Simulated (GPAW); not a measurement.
## A GW chain in GPAW: NaYS2 (R-3m)

How does a plane-wave GW calculation on NaYS2 (R-3m) run from the first input to the gap?

Program: GPAW 26.7.0. Level of theory: LDA and many-body steps on it, plane waves. Results are calculated unless marked as measured.

## (1) Starting point

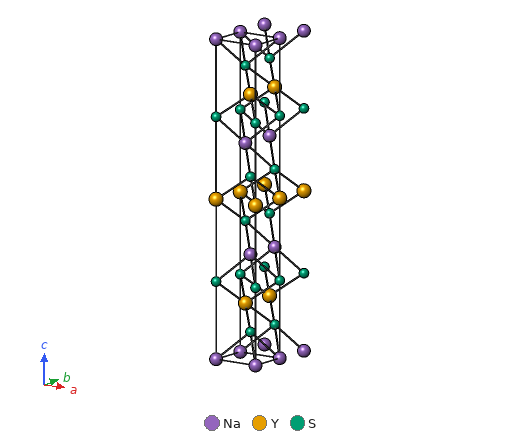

The cell as given, slightly off an axis (sodium purple, yttrium orange, sulfur teal). 1×2×1 cells are drawn. This picture shows the conventional cell, with its axes. Bonds to atoms that aren't drawn are left out. Some periodic images of atoms are drawn too.

Structure file:

```
Na Y S
1.0
     1.98020    1.14327    6.62233
    -1.98020    1.14327    6.62233
     0.00000   -2.28654    6.62233
Na Y S
1 1 2
Direct
  0.00000 0.00000 0.00000
  0.50000 0.50000 0.50000
  0.24260 0.24260 0.24260
  0.75740 0.75740 0.75740
```

The cell and positions come from the Crystallography Open Database and are kept as given unless a step says otherwise.

## (2) Ground state

This step: GPAW 26.7.0; DFT, LDA, plane waves, PAW.

The ground-state density comes first.

run.py

```python
import json
import numpy as np
from gpaw.mpi import world
from ase import Atoms
from gpaw import GPAW, PW, FermiDirac

atoms = Atoms(['Na', 'Y', 'S', 'S'],
    cell=[[1.9802000000, 1.1432690030, 6.6223333333],
      [-1.9802000000, 1.1432690030, 6.6223333333],
      [0.0000000000, -2.2865380061, 6.6223333333]],
    scaled_positions=[[0.0000000000, 0.0000000000, 0.0000000000],
      [0.5000000000, 0.5000000000, 0.5000000000],
      [0.2426000000, 0.2426000000, 0.2426000000],
      [0.7574000000, 0.7574000000, 0.7574000000]],
    pbc=(True, True, True))
calc = GPAW(mode=PW(450),
    xc='LDA',
    kpts={'size': (8, 8, 8), 'gamma': True},
    occupations=FermiDirac(0.001),
    nbands=-8,
    convergence={'density': 1e-6, 'bands': -3},
    maxiter=100,
    txt='gs.txt')
atoms.calc = calc
res = {'energy': atoms.get_potential_energy()}
kpts = calc.get_ibz_k_points()
res['kpts'] = kpts
res['eigenvalues'] = [calc.get_eigenvalues(kpt=k) for k in range(len(kpts))]
res['n_electrons'] = calc.get_number_of_electrons()
calc.write('gs.gpw')

if world.rank == 0:
    with open('result.json', 'w') as f:
        json.dump(res, f, default=lambda x: x.tolist())
```

Launch:

```bash
> mpirun -n 4 gpaw python run.py
```

Numbers of over 12 decimals in the logs are rounded to 6 here.

Output:

```text
__  _  _
 | _ |_)|_||  |
 |__||  | ||/\| - 26.7.0

Input parameters:
  mode=PW(ecut=450.000000),
  convergence={'density': 1e-06, 'bands': -3},
  kpts=MonkhorstPack(size=(8, 8, 8), gamma=True),
  maxiter=100,
  nbands=-8,
  occupations=Occupations(name='fermi-dirac', width=0.001, fixmagmom=False),
  xc=XC(name='LDA')
  [... matrices ...]
Diagonalizing LCAO Hamiltonian
Converting LCAO to pw mode

       S

       Y

       S

       Na

Atoms  # Å, Bohr magnetons
|   | symbol |         x |         y |         z |    initial magnetic moments |
| 0 |     Na |  0.000000 |  0.000000 |  0.000000 | ( 0.0000,  0.0000,  0.0000) |
| 1 |      Y |  0.000000 | -0.000000 |  9.933500 | ( 0.0000,  0.0000,  0.0000) |
| 2 |      S | -0.000000 | -0.000000 |  4.819734 | ( 0.0000,  0.0000,  0.0000) |
| 3 |      S |  0.000000 | -0.000000 | 15.047266 | ( 0.0000,  0.0000,  0.0000) |

Unit cell  # Å
| periodic |         x |         y |        z |  lengths |    angles |
|      yes |  1.980200 |  1.143269 | 6.622333 | 7.005966 | 32.836241 |
|      yes | -1.980200 |  1.143269 | 6.622333 | 7.005966 | 32.836241 |
|      yes |  0.000000 | -2.286538 | 6.622333 | 7.005966 | 32.836241 |

Number of symmetries: 12
Symmetry operations  # r_c * U_cc + t_c -> r_c
|    | kind |            matrix            |
|  0 |  E   |  1, 0, 0,  0, 1, 0,  0, 0, 1 |
|  1 |  σ   |  1, 0, 0,  0, 0, 1,  0, 1, 0 |
|  2 |  σ   |  0, 1, 0,  1, 0, 0,  0, 0, 1 |
|  3 |  C3  |  0, 1, 0,  0, 0, 1,  1, 0, 0 |
|  4 |  C3  |  0, 0, 1,  1, 0, 0,  0, 1, 0 |
|  5 |  σ   |  0, 0, 1,  0, 1, 0,  1, 0, 0 |
|  6 |  C2  |  0, 0,-1,  0,-1, 0, -1, 0, 0 |
|  7 |  S6  |  0, 0,-1, -1, 0, 0,  0,-1, 0 |
|  8 |  S6  |  0,-1, 0,  0, 0,-1, -1, 0, 0 |
|  9 |  C2  |  0,-1, 0, -1, 0, 0,  0, 0,-1 |
| 10 |  C2  | -1, 0, 0,  0, 0,-1,  0,-1, 0 |
| 11 |  i   | -1, 0, 0,  0,-1, 0,  0, 0,-1 |

BZ-sampling:
  Number of BZ points: 512
  Number of IBZ points: 65

  Monkhorst-Pack size: [8, 8, 8]
  Monkhorst-Pack shift: [0.0625, 0.0625, 0.0625]

K-points  # in reciprocal-cell coordinates
|     |                                coordinates |     weight |
|   0 | (  0.00000000,   0.00000000,   0.00000000) | 0.00195312 |
|   1 | (  0.12500000,   0.00000000,  -0.12500000) | 0.01171875 |
|   2 | (  0.12500000,   0.00000000,   0.00000000) | 0.01171875 |
|   3 | (  0.12500000,   0.12500000,  -0.12500000) | 0.01171875 |
|   4 | (  0.12500000,   0.12500000,   0.00000000) | 0.01171875 |
|   5 | (  0.12500000,   0.12500000,   0.12500000) | 0.00390625 |
|   6 | (  0.25000000,  -0.12500000,  -0.12500000) | 0.01171875 |
|   7 | (  0.25000000,   0.00000000,  -0.25000000) | 0.01171875 |
|   8 | (  0.25000000,   0.00000000,  -0.12500000) | 0.02343750 |
|   9 | (  0.25000000,   0.00000000,   0.00000000) | 0.01171875 |
| ... |                                            |            |
|  64 | (  0.50000000,   0.50000000,   0.50000000) | 0.00195312 |

Plane wave coefficients: 1966
Cutoff: 450.000000 eV

Spin-components: 1 (collinear spins)
Bands:           23
Projectors:      21
Spin-degeneracy: 2
Datatype:        complex128

  Storage: CPU
  Wave functions: 46_046_000 bytes (11_511_500 per core)
  Projectors: 58_058_000 bytes (14_514_500 per core)
  [... matrices ...]
Parallelization:
  kpt:    4
  domain: 1
  band:   1

Density:
  Valence electrons: 30.0
  Components: 1
  Grid points: [35 35 35]
  Charge: 0.0  # |e|

Potential:
  Grid points: [35 35 35]

species:
  Na:
    name:    Sodium
    Z:       11.0
    valence: 7
    core:    4
    charge:  0.0  # [|e|]
    compensation charges:
      type: gauss
      rc: 0.37  # [Å]
      lmax: 2
    cutoffs:
      filter: 2.17  # [Å]
      core: 2.59  # [Å]
    projectors
    | kind |    occ | energy [eV] | rcut [Å] |
    |   3s |  1.000 |      -2.819 |    1.201 |
    |   2p |  6.000 |     -28.826 |    1.217 |
    |   3p |  0.000 |      -0.774 |    1.217 |
    |    s |        |      24.392 |    1.201 |
    |    d |        |       0.000 |    1.238 |

    Using partial waves for Na as LCAO basis

  Y:
    name:    Yttrium
    Z:       39.0
    valence: 11
    core:    28
    charge:  0.0  # [|e|]
    compensation charges:
      type: gauss
      rc: 0.40  # [Å]
      lmax: 2
    cutoffs:
      filter: 2.39  # [Å]
      core: 1.70  # [Å]
    projectors
    | kind |    occ | energy [eV] | rcut [Å] |
    |   4s |  2.000 |     -47.976 |    1.328 |
    |   5s |  2.000 |      -4.228 |    1.328 |
    |   4p |  6.000 |     -27.951 |    1.318 |
    |   5p |  0.000 |      -1.496 |    1.318 |
    |   4d |  1.000 |      -2.645 |    1.286 |
    |    d |        |      24.567 |    1.286 |

    Using partial waves for Y as LCAO basis

  S:
    name:    Sulfur
    Z:       16.0
    valence: 6
    core:    10
    charge:  0.0  # [|e|]
    compensation charges:
      type: gauss
      rc: 0.24  # [Å]
      lmax: 2
    cutoffs:
      filter: 1.77  # [Å]
      core: 1.66  # [Å]
    projectors
    | kind |    occ | energy [eV] | rcut [Å] |
    |   3s |  2.000 |     -17.278 |    0.974 |
    |   3p |  4.000 |      -7.106 |    0.979 |
    |    s |        |       9.933 |    0.974 |
    |    p |        |      20.105 |    0.979 |
    |    d |        |       0.000 |    0.900 |

    Using partial waves for S as LCAO basis

Reference energy: -118035.762854  # eV

eigensolver:
  PPCG
  Converge bands: -3
  niter=2

density mixing:
  MSR1-Mixer
  Pratt-step length: 0.05
  Maximum mixing coefficient: 0.75
  Old densities: 10
  SVD Regularization: 0.005
  Good broyden scale: 1.0
  Trust region scale: 1.0
  Backstep threshold: 4.0
  History deletion threshold: 6.0
  Fourier metric: weight=20.0, sigma=0.015

occupation numbers:
  Fermi-Dirac:
    width: 0.0010  # eV

poisson solver:
  ecut: 3600.000000  # eV

xc functional:
  name: None

Initialization done in: 2.536 s

convergence criteria:
- Maximum integral of absolute [dens]ity change: 1e-06 electrons / valence electron
- Maximum [total energy] change in last 3 cyles: 0.0005 eV / valence electron
- Maximum integral of absolute [eigenst]ate change: 4e-08 eV^2 / valence electron
maximum number of iterations: 100

SCF iterations
|iter     |     time |      energy | eigst |  dens |
|iter:   1|  |  -24.417797 | +0.60 |       |
|iter:   2|  |  -24.257887 | -0.77 | -1.10 |
|iter:   3|  |  -23.705641 | -0.78 | -1.14 |
|iter:   4|  |  -23.703102 | -1.80 | -1.69 |
|iter:   5|  |  -23.702026c| -2.46 | -2.06 |
|iter:   6|  |  -23.699763c| -2.97 | -2.31 |
|iter:   7|  |  -23.699775c| -4.55 | -3.43 |
|iter:   8|  |  -23.699776c| -5.75 | -3.87 |
|iter:   9|  |  -23.699776c| -6.86 | -4.81 |
|iter:  10|  |  -23.699776c| -7.50c| -5.35 |
|iter:  11|  |  -23.699776c| -8.10c| -6.13c|

Converged in 11 steps
SCF loop duration: 33.932 s (3.085 s/step)
Energy contributions relative to reference atoms: (reference = -118035.762854)
  [... matrices ...]
Energy contributions:
  Kinetic:          17.048823
  Coulomb:         -18.695093
  Zero:             -0.191964
  External:          0.000000
  Xc:              -21.861542
  Entropy:          -0.000000
  Spinorbit:         0.000000
  ----------------------------
  Free energy:     -23.699776
  Extrapolated:    -23.699776

dipole moment: (0.000000, 0.000000, -18.706707)  # |e|*Ang

Fermi level: 4.542
Eigenvalues  # (at kpt = [0.000, 0.000, 0.000])
| band index |      eig [eV] | occ [0-2] |
|          0 |       -37.794 |     2.000 |
|        ... |               |           |
|          7 |        -8.041 |     2.000 |
|          8 |        -7.079 |     2.000 |
|          9 |         0.100 |     2.000 |
|         10 |         1.850 |     2.000 |
|         11 |         1.850 |     2.000 |
|         12 |         3.313 |     2.000 |
|         13 |         3.468 |     2.000 |
|         14 |         3.468 |     2.000 |
|         15 |         6.825 |     0.000 |
|         16 |         6.825 |     0.000 |
|         17 |         7.244 |     0.000 |
|         18 |         7.358 |     0.000 |
|         19 |         8.746 |     0.000 |
|         20 |         9.204 |     0.000 |
|         21 |         9.204 |     0.000 |
|         22 |        12.618 |     0.000 |

Gap: 2.109 eV
Transition (v -> c):
  (s=0, k=0, n=14, [0.00, 0.00, 0.00]) -> (s=0, k=60, n=15, [0.50, 0.50, 0.00])
Direct/indirect transitions are different
Direct gap: 2.931 eV
Transition at: (s=0, k=60, n=14, [0.50, 0.50, 0.00])
# Writing to gs.gpw (mode='')
  [... matrices ...]
```

Run time: 38 s. Hardware: 4 MPI ranks of Arm Neoverse V1, shared host; peak memory 0.97 GiB; 2.5 min of CPU time.

This step gave:

```yaml
total_energy: -23.70 eV
gap: 2.109 eV
k_of_the_valence_top: 0, 0, 0
k_of_the_conduction_bottom: 0.5, 0.5, 0
least_direct_gap: 2.931 eV
```

The gap is indirect, with the least direct gap 0.82 eV higher.

## (3) Empty states on the mesh, 4×4×4 mesh, 82 bands

The sums over transitions need many empty states on a uniform mesh; this step solves for them.

run.py

```python
import json
import numpy as np
from gpaw.mpi import world
from gpaw import GPAW

calc = GPAW('gs.gpw').fixed_density(kpts={'size': (4, 4, 4), 'gamma': True},
    nbands=95,
    convergence={'bands': 82},
    txt='nscf.txt')
calc.write('full.gpw', mode='all')
res = {}
kpts = calc.get_ibz_k_points()
res['kpts'] = kpts
res['eigenvalues'] = [calc.get_eigenvalues(kpt=k) for k in range(len(kpts))]
res['n_electrons'] = calc.get_number_of_electrons()

if world.rank == 0:
    with open('result.json', 'w') as f:
        json.dump(res, f, default=lambda x: x.tolist())
```

Launch:

```bash
> mpirun -n 4 gpaw python run.py
```

Output:

```text
Diagonalizing LCAO Hamiltonian
Converting LCAO to pw mode
convergence criteria:
- Maximum integral of absolute [eigenst]ate change: 4e-08 eV^2 / valence electron
maximum number of iterations: 100

SCF iterations
|iter     |     time |      energy | eigst |  dens |
|iter:   1|  |             | +3.73 |       |
|iter:   2|  |             | +2.52 |       |
|iter:   3|  |             | +1.37 |       |
[...]
|iter:  10|  |             | -6.14 |       |
|iter:  11|  |             | -6.77 |       |
|iter:  12|  |             | -7.46c|       |
SCF steps: 12
  __  _  _
 | _ |_)|_||  |
 |__||  | ||/\| - 26.7.0

Input parameters:
  mode=PW(ecut=450.000000),
  convergence={'bands': 82},
  gpts=array([35, 35, 35]),
  kpts=MonkhorstPack(size=(4, 4, 4), gamma=True),
  maxiter=100,
  nbands=95,
  occupations=Occupations(name='fermi-dirac', width=0.001, fixmagmom=False),
  parallel={},
  xc=XC(name='LDA')
# Writing to full.gpw (mode='all')
  [... matrices ...]

timing:  # [seconds]
  Total: 0.036  # ━━━━━━━━━━━━━━━━━━━━━━━━━━━━━━━━━━━━━━━━━━━━━━━━━━━━━━━━━━━
```

Wall time 39 s (4 MPI ranks); peak memory 1.1 GiB.

This step gave:

* gap: 2.109 eV
* k of the valence top: 0, 0, 0
* k of the conduction bottom: 0.5, 0.5, 0
* least direct gap: 2.931 eV
* k points computed: 13
* lowest point of the top converged band, above the valence top: 39.58 eV

On this mesh the gap is 2.109 eV.

## (4) Screening and self-energy, 4×4×4 mesh, 72 bands, screening to 50 eV

Now the one-shot GW correction: screening in the RPA, then the self-energy of the levels asked for.

This step: G0W0 on LDA, plane waves, PAW.

run.py

```python
import json
import numpy as np
from gpaw.mpi import world
from gpaw.response.g0w0 import G0W0

gw = G0W0('full.gpw',
    filename='gw',
    kpts=[0, 10],
    bands=(13, 17),
    ecut=50,
    nbands=72,
    integrate_gamma='WS',
    ppa=True)
gw.calculate()
res = {mode: {k: v for k, v in r.items() if k != 'sigma_eskwn'}
       for mode, r in gw.all_results.items()}

if world.rank == 0:
    with open('result.json', 'w') as f:
        json.dump(res, f, default=lambda x: x.tolist())
```

Launch:

```bash
> mpirun -n 4 gpaw python run.py
```

Output:

```text
Using integrator: PointIntegrator
FrequencyGridDescriptor(from 0.000+0.000j to 0.000+27.211j eV, 2 points)
Nonperiodic BCs:  [False False False]
Using integrator: PointIntegrator
FrequencyGridDescriptor(from 0.000+0.000j to 0.000+27.211j eV, 2 points)
Nonperiodic BCs:  [False False False]
  ___  _ _ _
 |   || | | |
 | | || | | |
 |__ ||_____|
 |___|

BZ k-points: Symmetries present (total): 12

  [... matrices ...]
64 k-points: 4 x 4 x 4 Monkhorst-Pack grid + [1/8,1/8,1/8]
13 k-points in the irreducible part of the Brillouin zone
       k-points in crystal coordinates                weights
   0:     0.00000000    0.00000000    0.00000000          1/64
   1:     0.25000000    0.00000000   -0.25000000          6/64
   2:     0.25000000    0.00000000    0.00000000          6/64
   3:     0.25000000    0.25000000   -0.25000000          6/64
   4:     0.25000000    0.25000000    0.00000000          6/64
   5:     0.25000000    0.25000000    0.25000000          2/64
   6:     0.50000000    0.00000000    0.00000000          3/64
   7:     0.50000000    0.25000000   -0.25000000          6/64
   8:     0.50000000    0.25000000    0.00000000         12/64
   9:     0.50000000    0.25000000    0.25000000          6/64
          ...
  12:     0.50000000    0.50000000    0.50000000          1/64

Distributing spins, k-points and bands (1 x 2 x 4) over 4 processes
Number of blocks: 1

Quasi particle states:
k-points (IBZ indices): [0, 10]
Band range: (13, 17)
  [... matrices ...]
Computational parameters:
Plane wave cut-off: 50 eV
Number of bands: 72
Coulomb cutoff: None
Broadening: 0.1 eV

fxc modes: GW
Kernel: RPA
Using Godby-Needs plasmon-pole approximation:
  Fitting energy: i*E0, E0 = 1.000 Hartree
Summing all q:

Calculating screened Coulomb potential
No Coulomb truncation
FrequencyGridDescriptor(from 0.000+0.000j to 0.000+27.211j eV, 2 points)
Removing empty qpoint cache files...

Calculating chi0 body with:
    Ground state adapter containing:
    Number of spins: 1
    Number of kpoints: 64
    Number of irreducible kpoints: 13
    Number of completely occupied states: 15
    Number of partially occupied states: 15
    Occupied states memory: 9.813309 M / cpu

    Linear response parametrization:
    q_c: [0.0, 0.0, 0.0]
    Number of frequency points: 2
    Planewave cutoff: 50.0
    Number of bands: 72
    Number of planewaves: 61
    Broadening (eta): 1e-06
    comm.size: 4
    kncomm.size: 4
    blockcomm.size: 1

    Memory estimate of potentially large arrays:
        chi0_wGG: 0.113556 M / cpu
Integrating chi0 body.

Symmetries of q_c:
    Direct symmetries (Uq -> q): 12
    Indirect symmetries (TUq -> q): 0
In total 12 allowed symmetries.

  [... matrices ...]
13 groups of equivalent kpoints. 79.6875% reduction.

Integral kind: response function
Integrating chi0 head and wings.

Symmetries of q_c:
    Direct symmetries (Uq -> q): 12
    Indirect symmetries (TUq -> q): 0
In total 12 allowed symmetries.

  [... matrices ...]
13 groups of equivalent kpoints. 79.6875% reduction.

Integral kind: response function wings

Calculating chi0 body with:
    Ground state adapter containing:
    Number of spins: 1
    Number of kpoints: 64
    Number of irreducible kpoints: 13
    Number of completely occupied states: 15
    Number of partially occupied states: 15
    Occupied states memory: 9.813309 M / cpu

[... the further q-points ...]

Results:
f:      Occupation numbers
eps:     KS-eigenvalues [eV]
vxc:     KS vxc [eV]
exx:     Exact exchange [eV]
sigma:   Self-energies [eV]
dsigma:  Self-energy derivatives
Z:       Renormalization factors
qp:      QP-energies [eV]

k-point 0 (0): (0.000, 0.000, 0.000)                GW
band       f     eps     vxc     exx   sigma  dsigma       Z      qp
                                                                   GW
  13   1.000   3.468 -15.483 -18.123   2.367  -0.266   0.790   3.252
  14   1.000   3.468 -15.483 -18.123   2.367  -0.266   0.790   3.252
  15   0.000   6.825 -13.738  -7.838  -3.913  -0.239   0.807   8.429
  16   0.000   6.825 -13.738  -7.838  -3.913  -0.239   0.807   8.429

k-point 1 (10): (0.500, 0.500, 0.000)                GW
band       f     eps     vxc     exx   sigma  dsigma       Z      qp
                                                                   GW
  13   1.000   2.598 -14.623 -17.630   2.548  -0.273   0.785   2.237
  14   1.000   2.645 -14.869 -17.904   2.580  -0.272   0.786   2.287
  15   0.000   5.576 -11.888  -7.041  -3.361  -0.224   0.817   6.790
  16   0.000   8.537 -14.288  -8.053  -4.137  -0.246   0.803  10.222
```

It took 98 s on 4 MPI ranks; peak memory 2.1 GiB.

Numbers from this step:

```yaml
g0w0_gap_on_the_points_computed: 3.538 eV
least_direct_g0w0_gap_on_the_computed_points: 4.503 eV
z_at_the_valence_top: 0.7899
z_at_the_conduction_bottom: 0.8172
starting_gap_on_the_mesh: 2.109 eV
k_of_the_valence_top: 0, 0, 0
k_of_the_conduction_bottom: 0.5, 0.5, 0
```

The gap on the mesh goes from 2.11 eV to 3.54 eV, a correction of +1.43 eV.

Limits: finite bands, cutoff and mesh; no spin-orbit coupling. v1 is the top filled band, c1 the lowest empty one. The levels before and after the correction (eV, zero at the valence-band top of each column):

|  | conduction bottom | valence top |
| --- | --- | --- |
| Kohn-Sham | 2.11 | 0.00 |
| G0W0 | 3.54 | 0.00 |

|  | level | energy (eV) |
| --- | --- | --- |
| Kohn-Sham | Γ v2-v1 | 0.000 |
| Kohn-Sham | Γ c1-c2 | 3.357 |
| Kohn-Sham | (0.5 0.5 0) v2 | -0.870 |
| Kohn-Sham | (0.5 0.5 0) v1 | -0.822 |
| Kohn-Sham | (0.5 0.5 0) c1 | 2.109 |
| Kohn-Sham | (0.5 0.5 0) c2 | 5.069 |
| G0W0 | Γ v2-v1 | 0.000 |
| G0W0 | Γ c1-c2 | 5.176 |
| G0W0 | (0.5 0.5 0) v2 | -1.016 |
| G0W0 | (0.5 0.5 0) v1 | -0.965 |
| G0W0 | (0.5 0.5 0) c1 | 3.538 |
| G0W0 | (0.5 0.5 0) c2 | 6.969 |

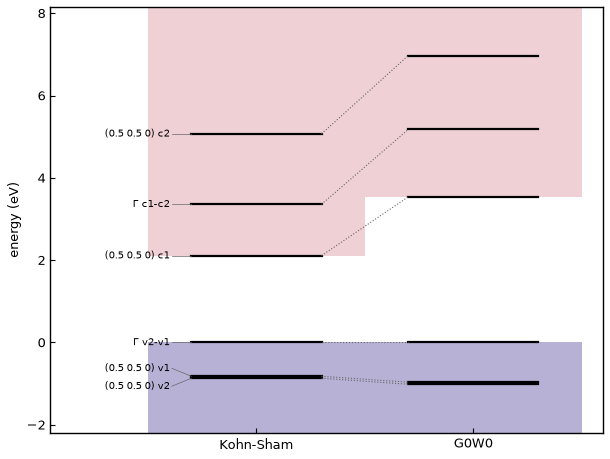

Levels before and after the correction. Shaded: valence and conduction bands.

## (5) Where the time went

Times are wall times on 4 MPI ranks of Arm Neoverse V1, shared host, good to a factor of about two.

| step | time | share | memory (GiB) |
| --- | --- | --- | --- |
| ground state | 38 s | 22 % | 0.97 |
| empty states on the mesh | 39 s | 22 % | 1.1 |
| screening and self-energy | 98 s | 56 % | 2.1 |

## (6) What came out

```
LDA gap              : 2.11 eV, indirect
G0W0 gap on the mesh : 3.54 eV
GW settings          : 4×4×4 mesh, 72 bands, screening to 50 eV, Godby-Needs plasmon pole
known limits         : not at the basis limit; no spin-orbit coupling
```

In words: G0W0 moves the gap on the mesh from 2.11 eV to 3.54 eV (+1.43 eV), with Z of 0.79 and 0.82 at the edges. Only 2 of the mesh's irreducible points were corrected, so a valley elsewhere could overtake. The dearest step here is «screening and self-energy». Bands and cutoff are finite, so the gap is not at the basis limit. The miss can reach some tenths of an eV and take either sign; the mesh is an error of its own. These stock PAW sets were not made for GW. In the G0W0 run levels were corrected at 2 k points alone, so a gap called «on the mesh» is the least over those, and an edge elsewhere would be missed. The many-body steps are scalar-relativistic: spin-orbit coupling is not in them.

[Paths, hosts, dates, memory and timing lines, banners, echoed tables and standing remarks are left out of the program output.]

[Logs are printed without paths, hosts, clocks, repeated set-up lines and the standing remarks that a program may print on its own settings, such as how far it seeks lower states.]

[Runs of the session that timed out or met a known fault of the program may be left out.]

[Hosts, paths, dates, database ids (printed as entryN), source tags and the programs' standing remarks are cut or masked in the printed files.]
